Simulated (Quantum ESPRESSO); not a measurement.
**Grüneisen parameters and expansion of K (Im-3m)**

Wanted: mode Grüneisen parameters of K and a free-energy fit over volumes.

Measurements to reproduce:
- heat capacity C_P per formula unit 29.4 J/mol/K near room temperature (given in “High-Throughput Prediction of Finite-Temperature Properties using the Quasi-Harmonic Approximation”, 2016, arXiv:1603.06924)

Program: Quantum ESPRESSO 7.5. Level of theory: DFT PBEsol, scalar-relativistic, plane waves, GBRV ultrasoft pseudopotentials. Results are calculated unless marked as measured.

The database entry behind the starting cell lists a temperature near 5 K, so it need not match the best structure at ambient conditions.

### Step 1. Set-up

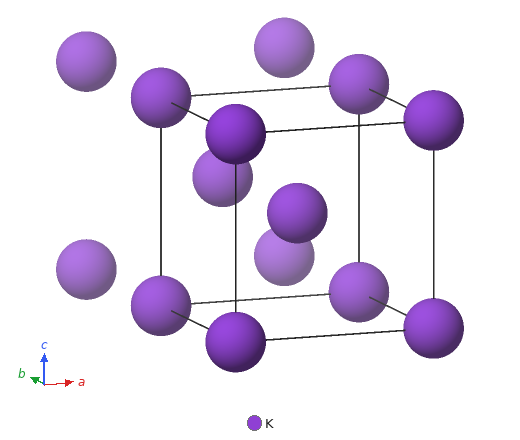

Start, viewed slightly off an axis; potassium purple. 1×2×1 cells are drawn. This picture shows the conventional cell, with its axes. Some periodic images of atoms are drawn too.

### Step 2. A first coarse run

A cheap single point shows whether the cell is a metal or an insulator and how far it is from rest; that sets the k-mesh and the occupations of what follows.

The input, probe.in:

```
&CONTROL
  calculation = 'scf'
  prefix      = 'x'
  outdir      = './tmp'
  pseudo_dir  = './pseudo'
  tprnfor     = .true.
  tstress     = .true.
  verbosity   = 'high'
/
&SYSTEM
  ibrav       = 0
  nat         = 1
  ntyp        = 1
  ecutwfc     = 40.0
  ecutrho     = 240.0
  occupations = 'smearing'
  smearing    = 'gaussian'
  degauss     = 0.01
/
&ELECTRONS
  conv_thr         = 1.0d-07
  mixing_beta      = 0.7
  electron_maxstep = 100
/
ATOMIC_SPECIES
 K      39.0983  K.upf
CELL_PARAMETERS angstrom
    -2.612500000    2.612500000    2.612500000
     2.612500000   -2.612500000    2.612500000
     2.612500000    2.612500000   -2.612500000
ATOMIC_POSITIONS crystal
 K      0.000000000   0.000000000   0.000000000
K_POINTS automatic
 6 6 6 0 0 0
```

Launch:

```
$ OMP_NUM_THREADS=1 mpirun -n 8 pw.x -nk 8 -in probe.in > probe.out
```

Output:

```text
Program PWSCF v.7.5

     This program is part of the open-source Quantum ESPRESSO suite
     for quantum simulation of materials; please cite
         "P. Giannozzi et al., J. Phys.:Condens. Matter 21 395502 (2009);
         "P. Giannozzi et al., J. Phys.:Condens. Matter 29 465901 (2017);
         "P. Giannozzi et al., J. Chem. Phys. 152 154105 (2020);
     in publications or presentations arising from this work. More details at

     Message from routine setup:
     using ibrav=0 with symmetry is DISCOURAGED, use correct ibrav instead

     G-vector sticks info
     --------------------
     sticks:   dense  smooth     PW     G-vecs:    dense   smooth      PW
     Sum        1315     875    307                30117    16415    3367

     Using Slab Decomposition

     bravais-lattice index     =            0
     lattice parameter (alat)  =       8.5510  a.u.
     unit-cell volume          =     481.3107 (a.u.)^3
     number of atoms/cell      =            1
     number of atomic types    =            1
     number of electrons       =         9.00
     number of Kohn-Sham states=            9
     kinetic-energy cutoff     =      40.0000  Ry
     charge density cutoff     =     240.0000  Ry
     scf convergence threshold =      1.0E-07
     mixing beta               =       0.7000
     number of iterations used =            8  plain     mixing
     Exchange-correlation= SLA  PW   PSX  PSC
                           (   1   4  10   8   0   0   0)

     celldm(1)=   8.550978  celldm(2)=   0.000000  celldm(3)=   0.000000
     celldm(4)=   0.000000  celldm(5)=   0.000000  celldm(6)=   0.000000

     crystal axes: (cart. coord. in units of alat)
               a(1) = (  -0.577350   0.577350   0.577350 )
               a(2) = (   0.577350  -0.577350   0.577350 )
               a(3) = (   0.577350   0.577350  -0.577350 )

     reciprocal axes: (cart. coord. in units 2 pi/alat)
               b(1) = ( -0.000000  0.866025  0.866025 )
               b(2) = (  0.866025 -0.000000  0.866025 )
               b(3) = (  0.866025  0.866025  0.000000 )

     PseudoPot. # 1 for K  read from file:
     ./pseudo/K.upf
     Pseudo is Ultrasoft + core correction, Zval =  9.0
     Using radial grid of  841 points,  6 beta functions with:
                l(1) =   0
                l(2) =   0
                l(3) =   1
                l(4) =   1
                l(5) =   2
                l(6) =   2
     Q(r) pseudized with  6 coefficients,  rinner =    1.500   1.500   1.500
                                                       1.500   1.500

     atomic species   valence    mass     pseudopotential
     K                 9.00    39.09830     K ( 1.00)

     48 Sym. Ops., with inversion, found

                                    s                        frac. trans.

      isym =  1     identity

 cryst.   s( 1) = (     1          0          0      )
                  (     0          1          0      )
                  (     0          0          1      )

 cart.    s( 1) = (  1.0000000  0.0000000  0.0000000 )
                  (  0.0000000  1.0000000 -0.0000000 )
                  ( -0.0000000 -0.0000000  1.0000000 )

      isym =  2     180 deg rotation - cart. axis [0,0,1]

 cryst.   s( 2) = (     0          1          0      )
                  (     1          0          0      )
                  (    -1         -1         -1      )

 cart.    s( 2) = ( -1.0000000 -0.0000000  0.0000000 )
                  ( -0.0000000 -1.0000000 -0.0000000 )
                  (  0.0000000  0.0000000  1.0000000 )

      isym =  3     180 deg rotation - cart. axis [0,1,0]

 cryst.   s( 3) = (     0          0          1      )
                  (    -1         -1         -1      )
                  (     1          0          0      )

 cart.    s( 3) = ( -1.0000000  0.0000000 -0.0000000 )
                  ( -0.0000000  1.0000000  0.0000000 )
                  (  0.0000000 -0.0000000 -1.0000000 )

      isym =  4     180 deg rotation - cart. axis [1,0,0]

 cryst.   s( 4) = (    -1         -1         -1      )
                  (     0          0          1      )
                  (     0          1          0      )

 cart.    s( 4) = (  1.0000000 -0.0000000 -0.0000000 )
                  (  0.0000000 -1.0000000  0.0000000 )
                  ( -0.0000000  0.0000000 -1.0000000 )

      isym =  5     180 deg rotation - cart. axis [1,1,0]

 cryst.   s( 5) = (    -1          0          0      )
[...]
cart.    s( 5) = (  0.0000000  1.0000000 -0.0000000 )
[...]
isym =  6     180 deg rotation - cart. axis [1,-1,0]

 cryst.   s( 6) = (     0         -1          0      )
[...]
cart.    s( 6) = ( -0.0000000 -1.0000000 -0.0000000 )
[...]
isym =  7      90 deg rotation - cart. axis [0,0,-1]

 cryst.   s( 7) = (     1          1          1      )
[...]
cart.    s( 7) = ( -0.0000000  1.0000000  0.0000000 )
[...]
isym =  8      90 deg rotation - cart. axis [0,0,1]

 cryst.   s( 8) = (     0          0         -1      )
[...]
cart.    s( 8) = (  0.0000000 -1.0000000  0.0000000 )
[...]
isym =  9     180 deg rotation - cart. axis [1,0,1]

 cryst.   s( 9) = (    -1          0          0      )
[...]
cart.    s( 9) = (  0.0000000 -0.0000000  1.0000000 )
[...]
isym = 10     180 deg rotation - cart. axis [-1,0,1]

 cryst.   s(10) = (     0          0         -1      )
[...]
cart.    s(10) = (  0.0000000 -0.0000000 -1.0000000 )
[...]
isym = 11      90 deg rotation - cart. axis [0,1,0]

 cryst.   s(11) = (     1          1          1      )
[...]
cart.    s(11) = ( -0.0000000  0.0000000  1.0000000 )
[...]
isym = 12      90 deg rotation - cart. axis [0,-1,0]

 cryst.   s(12) = (     0         -1          0      )
[...]
cart.    s(12) = (  0.0000000  0.0000000 -1.0000000 )
[...]
isym = 13     180 deg rotation - cart. axis [0,1,1]

 cryst.   s(13) = (     1          1          1      )
[...]
cart.    s(13) = ( -1.0000000  0.0000000  0.0000000 )
[...]
isym = 14     180 deg rotation - cart. axis [0,1,-1]

 cryst.   s(14) = (    -1          0          0      )
[...]
cart.    s(14) = ( -1.0000000  0.0000000 -0.0000000 )
[...]
isym = 15      90 deg rotation - cart. axis [-1,0,0]

[...]
------------------
     ethr =  5.35E-09,  avg # of iterations =  3.9

     End of self-consistent calculation

          k = 0.0000 0.0000 0.0000 (  2093 PWs)   bands (ev):

   -30.1130 -13.6146 -13.6146 -13.6146  -0.3342   6.1977   6.1977   6.1978
     7.1287

     occupation numbers
     1.0000   1.0000   1.0000   1.0000   1.0000   0.0000   0.0000   0.0000
     0.0000

          k = 0.1443 0.1443 0.0000 (  2058 PWs)   bands (ev):

   -30.1118 -13.6333 -13.6204 -13.6139   0.0162   5.5614   5.8134   6.4790
     7.0698

     occupation numbers
     1.0000   1.0000   1.0000   1.0000   1.0000   0.0000   0.0000   0.0000
     0.0000

          k = 0.2887 0.2887 0.0000 (  2052 PWs)   bands (ev):

   -30.1093 -13.6715 -13.6330 -13.6138   1.0012   4.0422   5.2648   6.9741
     7.1986

     occupation numbers
     1.0000   1.0000   1.0000   1.0000   1.0000   0.0000   0.0000   0.0000
     0.0000

          k =-0.4330-0.4330 0.0000 (  2058 PWs)   bands (ev):

   -30.1081 -13.6902 -13.6394 -13.6142   2.3118   2.5683   5.0490   6.8083
     7.9017

     occupation numbers
     1.0000   1.0000   1.0000   1.0000   0.0000   0.0000   0.0000   0.0000
     0.0000

          k = 0.2887 0.1443 0.1443 (  2058 PWs)   bands (ev):

   -30.1099 -13.6593 -13.6282 -13.6184   0.6855   4.7197   5.1148   6.7584
     6.8654

     occupation numbers
     1.0000   1.0000   1.0000   1.0000   1.0000   0.0000   0.0000   0.0000
     0.0000

          k = 0.4330 0.2887 0.1443 (  2063 PWs)   bands (ev):

   -30.1081 -13.6808 -13.6433 -13.6200   1.8993   3.3897   4.6135   6.6050
     7.2662

     occupation numbers
     1.0000   1.0000   1.0000   1.0000   0.4377   0.0000   0.0000   0.0000
     0.0000

          k = 0.5774 0.2887 0.2887 (  2055 PWs)   bands (ev):

   -30.1075 -13.6662 -13.6662 -13.6238   3.0785   3.0785   3.4969   6.5113
     7.2872

     occupation numbers
     1.0000   1.0000   1.0000   1.0000   0.0000   0.0000   0.0000   0.0000
     0.0000

          k = 0.2887 0.2887 0.2887 (  2058 PWs)   bands (ev):

   -30.1086 -13.6740 -13.6310 -13.6310   1.6185   4.1485   4.1486   6.3131
     7.5081

     occupation numbers
     1.0000   1.0000   1.0000   1.0000   0.9971   0.0000   0.0000   0.0000
     0.0000

          k = 0.4330 0.4330 0.2887 (  2060 PWs)   bands (ev):

[...]
occupation numbers
[...]
k = 0.0000 0.0000 0.2887 (  2070 PWs)   bands (ev):

[...]
occupation numbers
[...]
k =-0.0000-0.1443 0.4330 (  2056 PWs)   bands (ev):

[...]
occupation numbers
[...]
k =-0.8660-0.2887-0.2887 (  2056 PWs)   bands (ev):

[...]
occupation numbers
[...]
k =-0.7217-0.1443-0.2887 (  2053 PWs)   bands (ev):

   -30.1067 -13.6754 -13.6581 -13.6338   2.4351   3.5774   4.3208   6.1622
     6.6520

     occupation numbers
     1.0000   1.0000   1.0000   1.0000   0.0000   0.0000   0.0000   0.0000
     0.0000

          k =-0.0000-0.0000 0.5774 (  2058 PWs)   bands (ev):

   -30.1063 -13.6648 -13.6543 -13.6543   2.1612   4.0831   5.3403   5.3404
     5.9828

     occupation numbers
     1.0000   1.0000   1.0000   1.0000   0.0020   0.0000   0.0000   0.0000
     0.0000

          k =-0.8660-0.1443-0.1443 (  2040 PWs)   bands (ev):

   -30.1053 -13.6737 -13.6610 -13.6555   3.1595   3.3845   4.9371   5.3250
     6.1145

     occupation numbers
     1.0000   1.0000   1.0000   1.0000   0.0000   0.0000   0.0000   0.0000
     0.0000

          k =-0.8660-0.8660-0.8660 (  1974 PWs)   bands (ev):

   -30.1043 -13.6673 -13.6673 -13.6673   3.5335   5.4126   5.4126   5.4126
     7.5914

     occupation numbers
     1.0000   1.0000   1.0000   1.0000   0.0000   0.0000   0.0000   0.0000
     0.0000

     the Fermi energy is     1.8842 ev

!    total energy              =     -56.91835931 Ry
     estimated scf accuracy    <          1.3E-09 Ry
     smearing contrib. (-TS)   =      -0.00124554 Ry
     internal energy E=F+TS    =     -56.91711376 Ry

     The total energy is F=E-TS. E is the sum of the following terms:
     one-electron contribution =     -37.19324204 Ry
     hartree contribution      =      18.96754035 Ry
     xc contribution           =      -8.83691409 Ry
     ewald contribution        =     -29.85449799 Ry

     convergence has been achieved in   8 iterations

     Forces acting on atoms (cartesian axes, Ry/au):

     atom    1 type  1   force =     0.00000000    0.00000000    0.00000000
     The non-local contrib.  to forces
     atom    1 type  1   force =    -0.00000000   -0.00000000    0.00000000
     The ionic contribution  to forces
     atom    1 type  1   force =    -0.00000000   -0.00000000   -0.00000000
     The local contribution  to forces
     atom    1 type  1   force =     0.00000000    0.00000000    0.00000000
     The core correction contribution to forces
     atom    1 type  1   force =     0.00000000    0.00000000    0.00000000
     The Hubbard contrib.    to forces
     atom    1 type  1   force =     0.00000000    0.00000000    0.00000000
     The SCF correction term to forces
     atom    1 type  1   force =    -0.00000000    0.00000000    0.00000000

     Total force =     0.000000     Total SCF correction =     0.000000

     Computing stress (Cartesian axis) and pressure

          total   stress  (Ry/bohr**3)                   (kbar)     P=       -5.57
  -0.00003783   0.00000000  -0.00000000           -5.57        0.00       -0.00
  -0.00000000  -0.00003783   0.00000000           -0.00       -5.57        0.00
  -0.00000000   0.00000000  -0.00003783           -0.00        0.00       -5.57

     kinetic stress (kbar)   3726.61     -0.00     -0.00
                               -0.00   3726.61     -0.00
                               -0.00     -0.00   3726.61

     local   stress (kbar)  -3839.49     -0.00      0.00
                               -0.00  -3839.49      0.00
                                0.00      0.00  -3839.49

     nonloc. stress (kbar)   2059.41     -0.00     -0.00
                               -0.00   2059.41     -0.00
                               -0.00     -0.00   2059.41

     hartree stress (kbar)   1932.38      0.00     -0.00
                                0.00   1932.38     -0.00
                               -0.00     -0.00   1932.38

     exc-cor stress (kbar)   -716.35     -0.00     -0.00
                               -0.00   -716.35     -0.00
                               -0.00     -0.00   -716.35

     corecor stress (kbar)   -126.60      0.00     -0.00
                                0.00   -126.60     -0.00
                               -0.00     -0.00   -126.60

     ewald   stress (kbar)  -3041.52     -0.00      0.00
                               -0.00  -3041.52      0.00
                                0.00      0.00  -3041.52

     hubbard stress (kbar)      0.00      0.00      0.00
                                0.00      0.00      0.00
                                0.00      0.00      0.00

     DFT-D   stress (kbar)      0.00      0.00      0.00
[...]
XDM     stress (kbar)      0.00      0.00      0.00
[...]
dft-nl  stress (kbar)      0.00      0.00      0.00
                                0.00      0.00      0.00
                                0.00      0.00      0.00

     TS-vdW  stress (kbar)      0.00      0.00      0.00
                                0.00      0.00      0.00
                                0.00      0.00      0.00

     MDB     stress (kbar)      0.00      0.00      0.00
                                0.00      0.00      0.00
                                0.00      0.00      0.00

     3D-RISM stress (kbar)      0.00      0.00      0.00
                                0.00      0.00      0.00
                                0.00      0.00      0.00

     Writing all to output data dir ./tmp/x.save/ :
     XML data file, charge density, pseudopotentials, collected wavefunctions

   JOB DONE.
```

Wall time 2.3 s (8 MPI ranks of Arm Neoverse V2, shared host).

This step gave:

| Item | Value |
| --- | --- |
| volume per atom | 71.32 Å³ |
| pressure | -0.557 GPa |
| gap on the k-mesh | 0 eV |

The start is under -0.56 GPa at this level and looks like a metal on this mesh.

[end of part 1 of 6]

[Logs are printed without paths, hosts, clocks, repeated set-up lines and the standing remarks that a program may print on its own settings, such as how far it seeks lower states.]

[Hosts, paths, dates, database ids (printed as entryN), source tags and the programs' standing remarks are cut or masked in the printed files.]

[A step with changed settings may run another functional than the one named; its input shows which.]

[Of the runs on displaced cells, only some may be shown.]
